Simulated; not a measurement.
# Neighbours in PtSe₂, shell by shell

Sudovikovite (PtSe₂) in the trigonal space group P3̄m1; a = 3.741 Å and c = 4.762 Å. This is the relaxed structure, by LDA.

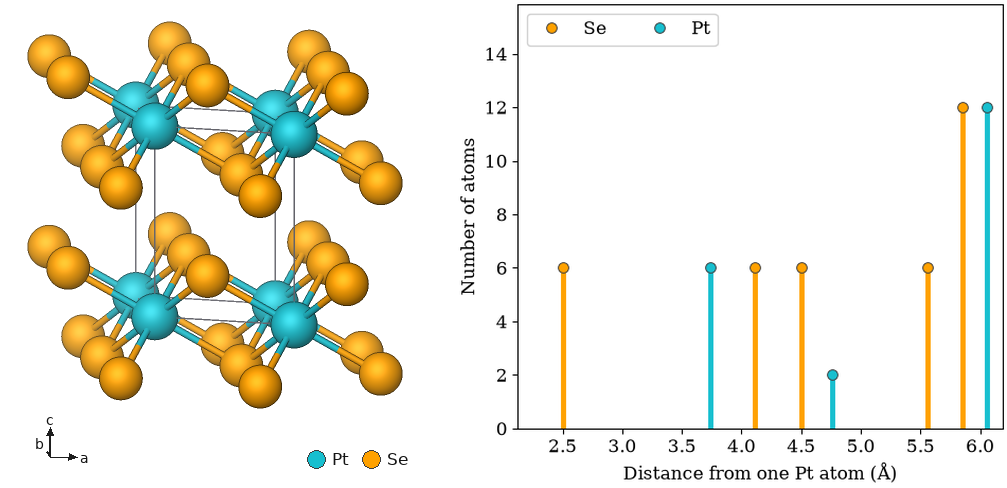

Counting outward from one Pt, the atoms come in shells: 6 Se at 2.50 Å, 6 Pt at 3.74 Å, 6 Se at 4.11 Å and 6 Se at 4.50 Å. A pair distribution function has its peaks at these distances, each broadened by the atoms' motion. The nearest other Pt atoms lie 3.74 Å away, 1.50 times as far as the first shell.

| distance (Å) | element | atoms |
| --- | --- | --- |
| 2.501 | Se | 6 |
| 3.741 | Pt | 6 |
| 4.114 | Se | 6 |
| 4.500 | Se | 6 |
| 4.762 | Pt | 2 |
| 5.561 | Se | 6 |
| 5.852 | Se | 12 |
| 6.056 | Pt | 12 |

The run (cell relaxation, LDA, PtSe2, 3 atoms, k-mesh 15×15×10, cutoff 420 eV) took 45 s on 4 threads of Arm Neoverse V1, shared host.
